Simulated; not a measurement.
# Preparing CaZnC2O6 (R-3) as a host crystal, part 4 of 4

Before any defect goes in: CaZnC2O6 (R-3) at rest, and how it screens a charge.

Plane-wave PAW DFT, PBEsol; relaxation of the host's cell and atoms (the session's first sound run).

So far. Step 3 (Dielectric tensors of the host): The principal values of the electronic dielectric tensor are 2.61, 3.38 and 3.38. The principal values of the static dielectric tensor are 8.61, 10.54 and 10.54.

## Step 7: Defect free supercell relaxed from displaced atoms

This step: plane-wave PAW DFT, PBEsol; relaxation of the defect-free supercell from random displacements, a test of the host's stability.

pristine.rattled/input.yaml reads:

```yaml
crystal:
  lattice:
    - [4.80970327, 2.7768834451, 10.6271025673]
    - [-4.80970327, 2.7768834451, 10.6271025673]
    - [0.0, -5.5537669878, 10.6271025418]
  atoms:
    - { symbol: Ca, position: [0.0, 0.0, 0.0] }
    - { symbol: Zn, position: [0.25, 0.25, 0.25] }
    - { symbol: C, position: [0.3788620824, 0.3788620824, 0.3788620824] }
    - { symbol: C, position: [0.1211379176, 0.1211379176, 0.1211379176] }
    - { symbol: O, position: [0.365255681, 0.018192406, 0.2509602439] }
    - { symbol: O, position: [0.2509602439, 0.365255681, 0.018192406] }
    - { symbol: O, position: [0.018192406, 0.2509602439, 0.365255681] }
    - { symbol: O, position: [0.134744319, 0.481807594, 0.2490397561] }
    - { symbol: O, position: [0.2490397561, 0.134744319, 0.481807594] }
    - { symbol: O, position: [0.481807594, 0.2490397561, 0.134744319] }
    - { symbol: Ca, position: [0.0, 0.0, 0.5] }
    - { symbol: Zn, position: [0.25, 0.25, 0.75] }
    - { symbol: C, position: [0.3788620824, 0.3788620824, 0.8788620824] }
    - { symbol: C, position: [0.1211379176, 0.1211379176, 0.6211379176] }
    - { symbol: O, position: [0.365255681, 0.018192406, 0.7509602439] }
    - { symbol: O, position: [0.2509602439, 0.365255681, 0.5181924061] }
    - { symbol: O, position: [0.018192406, 0.2509602439, 0.865255681] }
    - { symbol: O, position: [0.134744319, 0.481807594, 0.7490397561] }
    - { symbol: O, position: [0.2490397561, 0.134744319, 0.981807594] }
    - { symbol: O, position: [0.481807594, 0.2490397561, 0.6347443189] }
    - { symbol: Ca, position: [0.0, 0.5, 0.0] }
    - { symbol: Zn, position: [0.25, 0.75, 0.25] }
    - { symbol: C, position: [0.3788620824, 0.8788620824, 0.3788620824] }
    - { symbol: C, position: [0.1211379176, 0.6211379176, 0.1211379176] }
    - { symbol: O, position: [0.365255681, 0.5181924061, 0.2509602439] }
    - { symbol: O, position: [0.2509602439, 0.865255681, 0.018192406] }
    - { symbol: O, position: [0.018192406, 0.7509602439, 0.365255681] }
    - { symbol: O, position: [0.134744319, 0.981807594, 0.2490397561] }
    - { symbol: O, position: [0.2490397561, 0.6347443189, 0.481807594] }
    - { symbol: O, position: [0.481807594, 0.7490397561, 0.134744319] }
    - { symbol: Ca, position: [0.0, 0.5, 0.5] }
    - { symbol: Zn, position: [0.25, 0.75, 0.75] }
    - { symbol: C, position: [0.3788620824, 0.8788620824, 0.8788620824] }
    - { symbol: C, position: [0.1211379176, 0.6211379176, 0.6211379176] }
    - { symbol: O, position: [0.365255681, 0.5181924061, 0.7509602439] }
    - { symbol: O, position: [0.2509602439, 0.865255681, 0.5181924061] }
    - { symbol: O, position: [0.018192406, 0.7509602439, 0.865255681] }
    - { symbol: O, position: [0.134744319, 0.981807594, 0.7490397561] }
    - { symbol: O, position: [0.2490397561, 0.6347443189, 0.981807594] }
    - { symbol: O, position: [0.481807594, 0.7490397561, 0.6347443189] }
    - { symbol: Ca, position: [0.5, 0.0, 0.0] }
    - { symbol: Zn, position: [0.75, 0.25, 0.25] }
    - { symbol: C, position: [0.8788620824, 0.3788620824, 0.3788620824] }
    - { symbol: C, position: [0.6211379176, 0.1211379176, 0.1211379176] }
    - { symbol: O, position: [0.865255681, 0.018192406, 0.2509602439] }
    - { symbol: O, position: [0.7509602439, 0.365255681, 0.018192406] }
    - { symbol: O, position: [0.5181924061, 0.2509602439, 0.365255681] }
    - { symbol: O, position: [0.6347443189, 0.481807594, 0.2490397561] }
    - { symbol: O, position: [0.7490397561, 0.134744319, 0.481807594] }
    - { symbol: O, position: [0.981807594, 0.2490397561, 0.134744319] }
    - { symbol: Ca, position: [0.5, 0.0, 0.5] }
    - { symbol: Zn, position: [0.75, 0.25, 0.75] }
    - { symbol: C, position: [0.8788620824, 0.3788620824, 0.8788620824] }
    - { symbol: C, position: [0.6211379176, 0.1211379176, 0.6211379176] }
    - { symbol: O, position: [0.865255681, 0.018192406, 0.7509602439] }
    - { symbol: O, position: [0.7509602439, 0.365255681, 0.5181924061] }
    - { symbol: O, position: [0.5181924061, 0.2509602439, 0.865255681] }
    - { symbol: O, position: [0.6347443189, 0.481807594, 0.7490397561] }
    - { symbol: O, position: [0.7490397561, 0.134744319, 0.981807594] }
    - { symbol: O, position: [0.981807594, 0.2490397561, 0.6347443189] }
    - { symbol: Ca, position: [0.5, 0.5, 0.0] }
    - { symbol: Zn, position: [0.75, 0.75, 0.25] }
    - { symbol: C, position: [0.8788620824, 0.8788620824, 0.3788620824] }
    - { symbol: C, position: [0.6211379176, 0.6211379176, 0.1211379176] }
    - { symbol: O, position: [0.865255681, 0.5181924061, 0.2509602439] }
    - { symbol: O, position: [0.7509602439, 0.865255681, 0.018192406] }
    - { symbol: O, position: [0.5181924061, 0.7509602439, 0.365255681] }
    - { symbol: O, position: [0.6347443189, 0.981807594, 0.2490397561] }
    - { symbol: O, position: [0.7490397561, 0.6347443189, 0.481807594] }
    - { symbol: O, position: [0.981807594, 0.7490397561, 0.134744319] }
    - { symbol: Ca, position: [0.5, 0.5, 0.5] }
    - { symbol: Zn, position: [0.75, 0.75, 0.75] }
    - { symbol: C, position: [0.8788620824, 0.8788620824, 0.8788620824] }
    - { symbol: C, position: [0.6211379176, 0.6211379176, 0.6211379176] }
    - { symbol: O, position: [0.865255681, 0.5181924061, 0.7509602439] }
    - { symbol: O, position: [0.7509602439, 0.865255681, 0.5181924061] }
    - { symbol: O, position: [0.5181924061, 0.7509602439, 0.865255681] }
    - { symbol: O, position: [0.6347443189, 0.981807594, 0.7490397561] }
    - { symbol: O, position: [0.7490397561, 0.6347443189, 0.981807594] }
    - { symbol: O, position: [0.981807594, 0.7490397561, 0.6347443189] }
basis:
  ecutwfc: 420
  xc_grid: 2
hamiltonian:
  xc: pbesol
kpoints:
  mp_grid: { grid: [1, 1, 1], shift: [0.25, 0.25, 0.25] }
scf:
  occupations: { method: fermi_dirac, width: 0.01 }
  max_iter: 80
output:
  forces: true
relax:
  f_tol: 0.01
  max_steps: 120
  random_displacement: { amplitude: 0.08, seed: 4615 }
checkpoint:
  write: "../pristine.rattled.run"
  compress: false
  write_wavefunctions: false
  write_every: 100000
```

Command:

```console
> dft run input.yaml --threads 4 --pin off --max-ram 7536MiB --backend cpu --events-out ev --progress --plain --runs-dir out
```

Numbers of over 12 decimals in the logs are rounded to 6 here.

Log:

```text
[...]
Crystal: 80 atoms, lattice volume = 851.613 Å³
Basis set: ecut = 420 eV, 16631 PW (Γ), exchange–correlation on 162×162×162 points (8 copies of the dense FFT grid, shifted against one another)
Bands: 344, of which v1, the nominal top of the filled ones, is band 264 counted from 1 (263 counted from 0)
Symmetry: 1 space group operations
k-points: 1
[...]
SCF iter   1: F=—  HF=-71488.654578 eV  |F-HF|=—  |Δ(HF+E_count)|=         —  Δρ=1.20e-2  dr2=9.07e-1  ethr=1.77e-3  ⟨swp⟩=6.0  Hψ=1495  notcnv=0  defer=59
[...]
SCF iter   8: F=-71488.382167 eV  HF=-71488.382167 eV  |F-HF|=2.59e-7  |Δ(HF+E_count)|=   1.14e-6  Δρ=8.55e-6  dr2=6.03e-7  ethr=4.73e-10  ⟨swp⟩=4.0  Hψ=1060  notcnv=0
SCF 1 converged in 8 iterations: F = -71488.382167 eV  dr2 = 6.03e-7
[...]
relax step   1: F+E_penalty+E_count = -71488.38216679 eV  Δ(F+E_penalty+E_count) = +0.000e0 eV  max|allowed force component| = 1.004e1 eV/Å  Δτ_max = 0.0000 Å  (8 SCF iters, dr2 threshold 2.50e-6 eV, accepted)
[...]
relax step   2: F+E_penalty+E_count = -71492.21152636 eV  Δ(F+E_penalty+E_count) = -3.829e0 eV  max|allowed force component| = 3.319e0 eV/Å  Δτ_max = 0.1930 Å  (8 SCF iters, dr2 threshold 1.00e-4 eV, accepted)
relax step   3: F+E_penalty+E_count = -71494.73251780 eV  Δ(F+E_penalty+E_count) = -2.521e0 eV  max|allowed force component| = 1.217e-1 eV/Å  Δτ_max = 0.1551 Å  (7 SCF iters, dr2 threshold 1.00e-4 eV, accepted)
relax step   4: F+E_penalty+E_count = -71494.76121976 eV  Δ(F+E_penalty+E_count) = -2.870e-2 eV  max|allowed force component| = 2.995e-2 eV/Å  Δτ_max = 0.0503 Å  (8 SCF iters, dr2 threshold 9.26e-7 eV, accepted)
SCF iter   1: F=—  HF=-71494.764844 eV  |F-HF|=—  |Δ(HF+E_count)|=         —  Δρ=1.42e-3  dr2=4.83e-3  ethr=1.55e-5  ⟨swp⟩=4.0  Hψ=766  notcnv=0  defer=76
[...]
SCF iter   7: F=-71494.764757 eV  HF=-71494.764757 eV  |F-HF|=3.93e-8  |Δ(HF+E_count)|=   7.63e-8  Δρ=3.32e-6  dr2=6.46e-8  ethr=1.89e-11  ⟨swp⟩=4.0  Hψ=1060  notcnv=0
SCF 5 converged in 7 iterations: F = -71494.764757 eV  dr2 = 6.46e-8
relax step   5: F+E_penalty+E_count = -71494.76475748 eV  Δ(F+E_penalty+E_count) = -3.538e-3 eV  max|allowed force component| = 1.951e-3 eV/Å  Δτ_max = 0.0106 Å  (7 SCF iters, accepted)
SCF converged after 7 iterations
Free energy (F): -71494.764757 eV
[...]
Internal energy: -71494.764757 eV  (E = F + TS)
E sigma→0 (E₀):  -71494.764757 eV
Fermi energy:    7.644893 eV
[...]
--- Forces (eV/Å), atoms counted from 1 ---
  atom   1  Ca     0.00095191    -0.00014442     0.00014316
  atom   2  Zn     0.00043535     0.00094424    -0.00053045
  atom   3  C     -0.00055692    -0.00088979     0.00014556
  atom   4  C      0.00034111     0.00134306     0.00002997
  atom   5  O      0.00044819    -0.00003961    -0.00000531
  atom   6  O      0.00127390     0.00028311     0.00029652
  atom   7  O     -0.00040341    -0.00053789    -0.00072228
  atom   8  O     -0.00104096     0.00020438    -0.00003641
  atom   9  O     -0.00035550    -0.00097716    -0.00062659
  atom  10  O      0.00072489    -0.00039956    -0.00088691
  atom  11  Ca     0.00042292    -0.00091258     0.00104629
  atom  12  Zn     0.00049071     0.00051615    -0.00046227
  atom  13  C      0.00084641     0.00003045     0.00015664
  atom  14  C      0.00028194     0.00107193    -0.00001715
  atom  15  O     -0.00005546    -0.00095432     0.00111971
  atom  16  O      0.00008437     0.00141585    -0.00060965
  atom  17  O     -0.00004572    -0.00017144     0.00022694
  atom  18  O      0.00024393    -0.00009297    -0.00020975
  atom  19  O      0.00020414    -0.00080230    -0.00118649
  atom  20  O     -0.00089397     0.00022321    -0.00093725
  atom  21  Ca    -0.00101436    -0.00032779     0.00062033
  atom  22  Zn     0.00025998     0.00025864    -0.00037191
  atom  23  C     -0.00066092    -0.00027655    -0.00023186
  atom  24  C      0.00141724    -0.00027079    -0.00141094
  atom  25  O      0.00017114     0.00004624     0.00120645
  atom  26  O      0.00053147     0.00017228    -0.00010033
  atom  27  O     -0.00025474    -0.00097604     0.00001018
  atom  28  O     -0.00043413     0.00047193    -0.00038634
  atom  29  O     -0.00013503    -0.00021147    -0.00033568
  atom  30  O      0.00104240     0.00043004     0.00049928
  atom  31  Ca     0.00007474     0.00009327    -0.00028521
  atom  32  Zn     0.00059602    -0.00008766     0.00008923
  atom  33  C     -0.00059074    -0.00061103    -0.00018864
  atom  34  C     -0.00051329     0.00095215     0.00051609
  atom  35  O     -0.00027875    -0.00026125     0.00002794
  atom  36  O      0.00067857     0.00083419     0.00104379
  atom  37  O      0.00057207     0.00022286     0.00020442
  atom  38  O      0.00018564    -0.00064357    -0.00020906
  atom  39  O     -0.00011989    -0.00061579     0.00024138
  atom  40  O      0.00032615     0.00078855    -0.00089824
[...]
atom  69  O      0.00092746     0.00035078     0.00020298
  atom  70  O     -0.00004366    -0.00002270    -0.00049934
  atom  71  Ca    -0.00058688     0.00047066     0.00080628
  atom  72  Zn     0.00002421     0.00035293     0.00033639
  atom  73  C     -0.00084591    -0.00005403     0.00016173
  atom  74  C     -0.00096883    -0.00099543     0.00038250
  atom  75  O      0.00093436    -0.00027063    -0.00012385
  atom  76  O     -0.00088817    -0.00048362     0.00127406
  atom  77  O     -0.00027616    -0.00051434    -0.00040017
  atom  78  O     -0.00011159     0.00016121     0.00054544
  atom  79  O     -0.00048371    -0.00033873    -0.00067534
  atom  80  O      0.00194140    -0.00039556    -0.00008812
  max |Σ_I F_I| component: 6.78e-5 eV/Å
--- Relaxed structure (5 steps of the walk, 5 accepted, 0 SCFs on fresh bases) ---
  F+E_penalty+E_count = -71494.76475748 eV   max|allowed force component| = 1.951e-3 eV/Å
  atoms:
    - { symbol: Ca, position: [-0.000814, 0.001151, 0.000235] }
    - { symbol: Zn, position: [0.249207, 0.251166, 0.250267] }
    - { symbol: C, position: [0.378014, 0.379928, 0.379172] }
    - { symbol: C, position: [0.120314, 0.122299, 0.121453] }
    - { symbol: O, position: [0.364240, 0.019384, 0.251289] }
    - { symbol: O, position: [0.250214, 0.366269, 0.018479] }
    - { symbol: O, position: [0.017433, 0.252209, 0.365306] }
    - { symbol: O, position: [0.134084, 0.482956, 0.249236] }
    - { symbol: O, position: [0.248212, 0.136042, 0.482032] }
    - { symbol: O, position: [0.481006, 0.250165, 0.135113] }
    - { symbol: Ca, position: [-0.000826, 0.001210, 0.500165] }
    - { symbol: Zn, position: [0.249140, 0.251160, 0.750278] }
    - { symbol: C, position: [0.378037, 0.379988, 0.879103] }
    - { symbol: C, position: [0.120379, 0.122282, 0.621398] }
    - { symbol: O, position: [0.364258, 0.019394, 0.751229] }
    - { symbol: O, position: [0.250155, 0.366261, 0.518528] }
    - { symbol: O, position: [0.017349, 0.252164, 0.865432] }
    - { symbol: O, position: [0.134031, 0.482981, 0.749214] }
    - { symbol: O, position: [0.248097, 0.136162, 0.982050] }
    - { symbol: O, position: [0.480951, 0.250074, 0.635273] }
    - { symbol: Ca, position: [-0.000742, 0.501071, 0.000237] }
    - { symbol: Zn, position: [0.249227, 0.751090, 0.250236] }
    - { symbol: C, position: [0.377996, 0.879993, 0.379094] }
    - { symbol: C, position: [0.120311, 0.622334, 0.121419] }
    - { symbol: O, position: [0.364299, 0.519254, 0.251297] }
    - { symbol: O, position: [0.250227, 0.866268, 0.018436] }
    - { symbol: O, position: [0.017481, 0.752142, 0.365256] }
    - { symbol: O, position: [0.134151, 0.982885, 0.249214] }
    - { symbol: O, position: [0.248153, 0.636061, 0.482024] }
    - { symbol: O, position: [0.480977, 0.750078, 0.135135] }
    - { symbol: Ca, position: [-0.000862, 0.501163, 0.500281] }
    - { symbol: Zn, position: [0.249147, 0.751147, 0.750250] }
    - { symbol: C, position: [0.378036, 0.880026, 0.879052] }
    - { symbol: C, position: [0.120304, 0.622338, 0.621374] }
    - { symbol: O, position: [0.364287, 0.519354, 0.751269] }
    - { symbol: O, position: [0.250172, 0.866226, 0.518467] }
    - { symbol: O, position: [0.017374, 0.752158, 0.865345] }
    - { symbol: O, position: [0.134119, 0.982905, 0.749214] }
    - { symbol: O, position: [0.248122, 0.636101, 0.982035] }
    - { symbol: O, position: [0.480953, 0.750076, 0.635204] }
    - { symbol: Ca, position: [0.499149, 0.001122, 0.000288] }
    - { symbol: Zn, position: [0.749134, 0.251096, 0.250325] }
    - { symbol: C, position: [0.878041, 0.380012, 0.379052] }
    - { symbol: C, position: [0.620360, 0.122321, 0.121357] }
    - { symbol: O, position: [0.864286, 0.019335, 0.251286] }
    - { symbol: O, position: [0.750138, 0.366226, 0.018537] }
    - { symbol: O, position: [0.517367, 0.252070, 0.365520] }
    - { symbol: O, position: [0.634035, 0.482881, 0.249289] }
    - { symbol: O, position: [0.748113, 0.135956, 0.482118] }
    - { symbol: O, position: [0.980909, 0.250076, 0.135300] }
    - { symbol: Ca, position: [0.499272, 0.001038, 0.500249] }
    - { symbol: Zn, position: [0.749224, 0.251122, 0.750213] }
    - { symbol: C, position: [0.877968, 0.379977, 0.879175] }
    - { symbol: C, position: [0.620293, 0.122230, 0.621492] }
    - { symbol: O, position: [0.864281, 0.019355, 0.751221] }
    - { symbol: O, position: [0.750225, 0.366235, 0.518427] }
    - { symbol: O, position: [0.517395, 0.252152, 0.865345] }
    - { symbol: O, position: [0.634118, 0.482886, 0.749210] }
    - { symbol: O, position: [0.748194, 0.136060, 0.981994] }
    - { symbol: O, position: [0.981008, 0.250102, 0.635160] }
    - { symbol: Ca, position: [0.499162, 0.501220, 0.000197] }
    - { symbol: Zn, position: [0.749162, 0.751153, 0.250214] }
    - { symbol: C, position: [0.878077, 0.879928, 0.379070] }
    - { symbol: C, position: [0.620344, 0.622235, 0.121436] }
    - { symbol: O, position: [0.864259, 0.519378, 0.251223] }
    - { symbol: O, position: [0.750187, 0.866291, 0.018432] }
    - { symbol: O, position: [0.517364, 0.752168, 0.365313] }
    - { symbol: O, position: [0.634080, 0.982943, 0.249179] }
    - { symbol: O, position: [0.748127, 0.636047, 0.482008] }
    - { symbol: O, position: [0.980931, 0.750144, 0.135186] }
    - { symbol: Ca, position: [0.499168, 0.501101, 0.500285] }
    - { symbol: Zn, position: [0.749195, 0.751109, 0.750281] }
    - { symbol: C, position: [0.878019, 0.879998, 0.879067] }
    - { symbol: C, position: [0.620332, 0.622265, 0.621399] }
    - { symbol: O, position: [0.864209, 0.519344, 0.751342] }
    - { symbol: O, position: [0.750283, 0.866078, 0.518447] }
    - { symbol: O, position: [0.517412, 0.752208, 0.865285] }
    - { symbol: O, position: [0.634019, 0.982848, 0.749310] }
    - { symbol: O, position: [0.748199, 0.635964, 0.982095] }
    - { symbol: O, position: [0.980938, 0.750178, 0.635084] }
```

Elapsed: 82 s, on 4 threads of Arm Neoverse V1, shared host; peak memory 1.8 GiB.

Relaxation path:

```tsv
step	energy less that of the first step (eV)	largest force component (eV/Å)
1	0.0000	10.0351
2	-3.8294	3.3191
3	-6.3504	0.1217
4	-6.3791	0.0300
5	-6.3826	0.0020
```

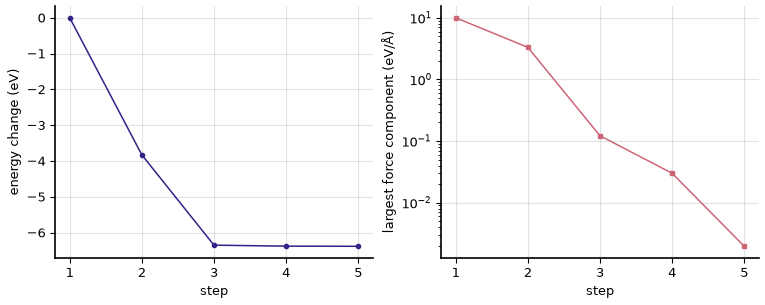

Energy and largest force along the relaxation.

The relaxation ends 80 meV an atom lower than the displaced start, with a largest force component of 0.0020 eV/Å.

## Step 8: What came out

| Quantity | Value |
| --- | --- |
| primitive cell vectors, lengths | 5.995, 5.995, 5.995 Å |
| electronic dielectric constant | principal values (2.61, 3.38, 3.38) |
| static dielectric constant | principal values (8.61, 10.54, 10.54) |
| gap on the k-mesh of the response run (PBEsol) | 4.05 eV |
| supercell relaxed in its symmetry less the displaced and relaxed one | 0.000 eV |
| energy an atom at one point at (¼, ¼, ¼) less that on the dense mesh | 0.005 eV |

Step 7: The energy fell by 6.383 eV from the randomly displaced start; the atoms end within 0.005 Å of the sites as typed, once the mean shift is taken out. The displaced cell ends within 0.01 eV of the symmetric one relaxed in its symmetry, so no lower structure shows in this supercell. The k-mesh can miss the band edges, so this gap is an upper bound at this level. All at zero temperature.

[Logs are printed without paths, hosts, clocks, repeated set-up lines and the standing remarks that a program may print on its own settings, such as how far it seeks lower states.]

[Hosts, paths, dates, database ids (printed as entryN), source tags and the programs' standing remarks are cut or masked in the printed files.]

[Runs of the host that timed out are not shown.]

[For some hosts the program warned that the k-mesh of the response run may be too coarse for force constants and the static dielectric constant; such warnings are not always shown.]
